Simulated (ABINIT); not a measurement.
# A GW chain in ABINIT: BeTe (F-43m), part 3 of 3

Aim: the G0W0 gap of BeTe (F-43m) on PBE, step by step.

ABINIT 10.8.3; PBE and many-body steps on it, plane waves. Known limits of the many-body steps: not at the basis limit; exchange with frozen shells missing; no spin-orbit coupling; coarse k mesh.

So far. Step 4 (Empty states on the mesh, 4×4×4 mesh, 91 bands): On this mesh the gap is 2.028 eV. Step 5 (Screening, 4×4×4 mesh, 83 bands, screening to 136.1 eV): Local fields lower ε∞ by 12 %. On a Γ-centred mesh this coarse the value itself is usually too large, while a short band sum pulls it down.

## Step 6: Self-energy, 4×4×4 mesh, 83 bands, screening to 136.1 eV

The self-energy is evaluated for the states that the input lists, and the levels follow from it, in one-shot runs by the linearised quasiparticle equation.

This step: G0W0 on PBE, plane waves, norm-conserving pseudopotentials.

The input, run.abi:

```
acell 3*1.0 Angstrom
rprim 
  -0.000000000000 2.831458787600 2.831458787600
  2.831458787600 0.000000000000 2.831458787600
  2.831458787600 2.831458787600 0.000000000000
ntypat 2
znucl 4 52
natom 2
typat 1 2
xred 
  0.000000000000 0.000000000000 0.000000000000
  0.750000000000 0.750000000000 0.750000000000
pp_dirpath "pseudos"
pseudos "Be.upf, Te.upf"
ecut 38
ngkpt 4 4 4
nshiftk 1
shiftk 0 0 0
kptopt 1
chksymbreak 0
istwfk *1
occopt 1
irdwfk 1
optdriver 4
nband 83
gwcalctyp 0
ecutsigx 38
symsigma 1
nkptgw 2
kptgw 
  0.0000000000 0.0000000000 0.0000000000
  0.5000000000 0.5000000000 0.0000000000
bdgw 
  8 13
  9 12
ecuteps 5
irdscr 1
ppmodel 1
indata_prefix "in"
outdata_prefix "out"
tmpdata_prefix "tmp"
```

Launch:

```bash
> OMP_NUM_THREADS=1 mpirun -n 8 abinit run.abi > log
```

Numbers of over 12 decimals in the logs are rounded to 6 here.

Output:

```text
.Version 10.8.3 of ABINIT. v10.8.2 released Aug 2026.

 Symmetries : space group F-4 3 m (#216); Bravais cF (face-center cubic)
[... echo of the input left out ...]
== DATASET  1 ==================================================================
-   mpi_nproc: 8, omp_nthreads: 1 (-1 if OMP is not activated)

--- !DatasetInfo
iteration_state: {dtset: 1, }
dimensions: {natom: 2, nkpt: 8, mband: 83, nsppol: 1, nspinor: 1, nspden: 1, mpw: 3479, }
cutoff_energies: {ecut:  38.0, pawecutdg:  -1.0, }
electrons: {nelect:   2.00000000E+01, charge:   0.00000000E+00, occopt:   1.00000000E+00, tsmear:   1.00000000E-02, }

 SIGMA: Calculation of the GW corrections

 Based on a program developped by R.W. Godby, V. Olevano, G. Onida, and L. Reining.
 Incorporated in ABINIT by V. Olevano, G.-M. Rignanese, and M. Torrent.
.Using double precision arithmetic ; gwpc =  8

[... cell and pseudopotentials left out ...]
--------------------------------------------------------------------------------

 ==== K-mesh for the wavefunctions ====
 Number of points in the irreducible wedge :     8
[... list of points left out ...]
 Together with 24 symmetry operations and time-reversal symmetry
 yields    64 points in the full Brillouin Zone.

 ==== Q-mesh for screening function ====
 Number of points in the irreducible wedge :     8
[... list of points left out ...]
 Together with 24 symmetry operations and time-reversal symmetry
 yields    64 points in the full Brillouin Zone.

 vcoul_init : cutoff-mode = AUXILIARY_FUNCTION
 q-points for optical limit:   1
     1)      0.000010    0.000020    0.000030
 setmesh: FFT mesh size selected  =    45x   45x   45
          total number of points  =        91125

 Number of electrons calculated from density =   20.0000; Expected =   20.0000
 average of density, n =  0.065279
 r_s =    1.5407
 omega_plasma =   24.6457 [eV]

 === KS Band Gaps ===
  >>>> For spin  1
   Minimum direct gap =   3.6577 [eV], located at k-point      :   0.0000  0.0000  0.0000
   Fundamental gap    =   2.0277 [eV], Top of valence bands at :   0.0000  0.0000  0.0000
                                       Bottom of conduction at :   0.5000  0.5000  0.0000
 SIGMA fundamental parameters:
 PLASMON POLE MODEL  1
 number of plane-waves for SigmaX                 3479
 number of plane-waves for SigmaC and W            169
 number of plane-waves for wavefunctions          3479
 number of bands                                    83
 number of independent spin polarizations            1
 number of spinorial components                      1
 number of k-points in IBZ                           8
 number of q-points in IBZ                           8
 number of symmetry operations                      24
 number of k-points in BZ                           64
 number of q-points in BZ                           64
 number of frequencies for dSigma/dE                 9
 frequency step for dSigma/dE [eV]                0.25
 number of omega for Sigma on real axis              0
 max omega for Sigma on real axis  [eV]           0.00
 zcut for avoiding poles [eV]                     0.10

 EPSILON^-1 parameters (SCR file):
 dimension of the eps^-1 matrix on file            169
 dimension of the eps^-1 matrix used               169
 number of plane-waves for wavefunctions          3479
 number of bands                                    83
 number of q-points in IBZ                           8
 number of frequencies                               2
 number of real frequencies                          1
 number of imag frequencies                          1

 matrix elements of self-energy operator (all in [eV])

 Perturbative Calculation

--- !SelfEnergy_ee
iteration_state: {dtset: 1, }
kpoint     : [   0.000,    0.000,    0.000, ]
spin       : 1
KS_gap     :    3.658
QP_gap     :    5.239
Delta_QP_KS:    1.582
data: !SigmaeeData |
     Band     E0 <VxcDFT>   SigX SigC(E0)      Z dSigC/dE  Sig(E)    E-E0       E
        8   3.976 -12.500 -15.274   1.399   0.801  -0.249 -13.601  -1.101   2.875
        9   3.976 -12.500 -15.274   1.399   0.801  -0.249 -13.601  -1.101   2.875
       10   3.976 -12.500 -15.274   1.399   0.801  -0.249 -13.601  -1.101   2.875
       11   7.634 -10.184  -5.535  -4.047   0.800  -0.250  -9.703   0.481   8.115
       12   7.634 -10.184  -5.535  -4.047   0.800  -0.250  -9.703   0.481   8.115
       13   7.634 -10.184  -5.535  -4.047   0.800  -0.250  -9.703   0.481   8.115

--- !SelfEnergy_ee
iteration_state: {dtset: 1, }
kpoint     : [   0.500,    0.500,    0.000, ]
spin       : 1
KS_gap     :    4.602
QP_gap     :    5.916
Delta_QP_KS:    1.314
data: !SigmaeeData |
     Band     E0 <VxcDFT>   SigX SigC(E0)      Z dSigC/dE  Sig(E)    E-E0       E
        9   1.402 -11.287 -14.730   2.002   0.785  -0.273 -12.418  -1.132   0.270
       10   1.402 -11.287 -14.730   2.002   0.785  -0.273 -12.418  -1.132   0.270
       11   6.004  -8.738  -4.785  -3.729   0.814  -0.228  -8.556   0.182   6.186
       12   6.690  -9.543  -5.374  -3.756   0.808  -0.237  -9.209   0.334   7.024

== END DATASET(S) ==============================================================
================================================================================

 -outvars: echo values of variables after computation  --------
           etotal      0.0000000000E+00
            nband          83
             nkpt           8
          spgroup         216
 [... the other variables as echoed above ...]

 Calculation completed.
```

Elapsed: 3.8 s, on 8 MPI ranks of Arm Neoverse V2, shared host; peak memory 1.1 GiB.

This step gave:

```yaml
g0w0_gap_on_the_points_computed: 3.311 eV
starting_gap_on_the_mesh: 2.028 eV
k_of_the_valence_top: 0, 0, 0
k_of_the_conduction_bottom: 0.5, 0.5, 0
z_at_the_valence_top: 0.801
z_at_the_conduction_bottom: 0.814
least_direct_g0w0_gap_on_the_computed_points: 5.24 eV
```

The gap on the mesh goes from 2.03 eV to 3.31 eV, a correction of +1.28 eV.

Limits: finite bands, cutoff and mesh; exchange with frozen shells missing; no spin-orbit coupling; coarse k mesh. v1 is the top filled band, c1 the lowest empty one. Levels before and after the correction, in eV, zero at the valence-band top of each column:

```tsv
	conduction bottom	valence top
Kohn-Sham	2.03	0.00
G0W0	3.31	0.00
```

```tsv
	level	energy (eV)
Kohn-Sham	Γ v3-v1	0.000
Kohn-Sham	Γ c1-c3	3.657
Kohn-Sham	(0.5 0.5 0) v2-v1	-2.574
Kohn-Sham	(0.5 0.5 0) c1	2.028
Kohn-Sham	(0.5 0.5 0) c2	2.714
G0W0	Γ v3-v1	0.000
G0W0	Γ c1-c3	5.240
G0W0	(0.5 0.5 0) v2-v1	-2.605
G0W0	(0.5 0.5 0) c1	3.311
G0W0	(0.5 0.5 0) c2	4.149
```

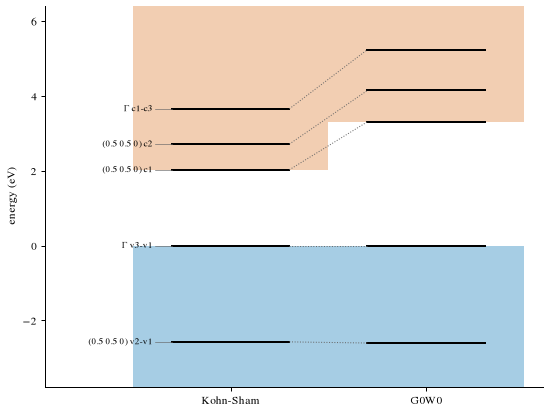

Levels before and after the correction. Shaded: valence and conduction bands.

## Step 7: Where the time went

Times are wall times on 8 MPI ranks of Arm Neoverse V2, shared host, good to a factor of about two.

```tsv
step	time	share	memory (GiB)
ground state	5.4 s	16 %	0.61
bands along the symmetry lines	7 s	20 %	0.54
empty states on the mesh	9.3 s	27 %	0.56
screening	8.9 s	26 %	1.2
self-energy	3.8 s	11 %	1.1
```

## Step 8: Summary of results

| Item | Value |
| --- | --- |
| PBE gap | 2.03 eV, indirect |
| G0W0 gap on the mesh | 3.31 eV |
| GW settings | 4×4×4 mesh, 83 bands, screening to 136.1 eV, Godby-Needs plasmon pole |
| known limits | not at the basis limit; exchange with frozen shells missing; no spin-orbit coupling; coarse k mesh |

G0W0 moves the gap on the mesh from 2.03 eV to 3.31 eV (+1.28 eV), with Z of 0.80 and 0.81 at the edges. Local fields lower the RPA ε∞ on this mesh from 10.25 to 8.97; a Γ-centred mesh this coarse tends to raise both, most where the direct gap is narrow, while a short band sum lowers them. Only 2 of the mesh's irreducible points were corrected, so a valley elsewhere could overtake. Against experiment, by G0W0@PBE: the gap of 3.31 eV lies +0.51 eV from the measured 2.8 eV (indirect, quoted 1997); the gap of 3.31 eV lies +0.61 eV from the measured 2.7 eV (indirect, quoted 1997). The calculation has static nuclei and no excitons; a measured gap holds zero-point and thermal motion, which mostly lowers it. With atoms this heavy the missing spin-orbit coupling can matter too. Bands and cutoff are finite, so the gap is not at the basis limit. The miss can reach some tenths of an eV and take either sign; the mesh is an error of its own. In the G0W0 run levels were corrected at 2 k points alone, so a gap called «on the mesh» is the least over those, and an edge elsewhere would be missed. The 4×4×4 mesh is coarse for this cell, which bears on the long-range parts of exchange and screening. The norm-conserving file of at least one element keeps a d shell over frozen s and p shells of the same row. Exchange with those shells is missing from the self-energy, an error of 0.3 to 0.9 eV in cases checked, whose sign depends on which edge lies on those atoms.

[Paths, hosts, dates, memory and timing lines, banners, echoed tables and standing remarks are left out of the program output.]

[Logs are printed without paths, hosts, clocks, repeated set-up lines and the standing remarks that a program may print on its own settings, such as how far it seeks lower states.]

[Runs of the session that timed out or met a known fault of the program may be left out.]

[Hosts, paths, dates, database ids (printed as entryN), source tags and the programs' standing remarks are cut or masked in the printed files.]

[G0W0 gaps are taken among the corrected bands and points alone; a level outside them can change the order at an edge.]

[Where the unnamed code stands beside ABINIT at settings called matched, ABINIT's density can come from a denser mesh and the files from another edition; pairs whose starting gaps differed by over 0.03 eV were left out, so agreement reads better than it is.]
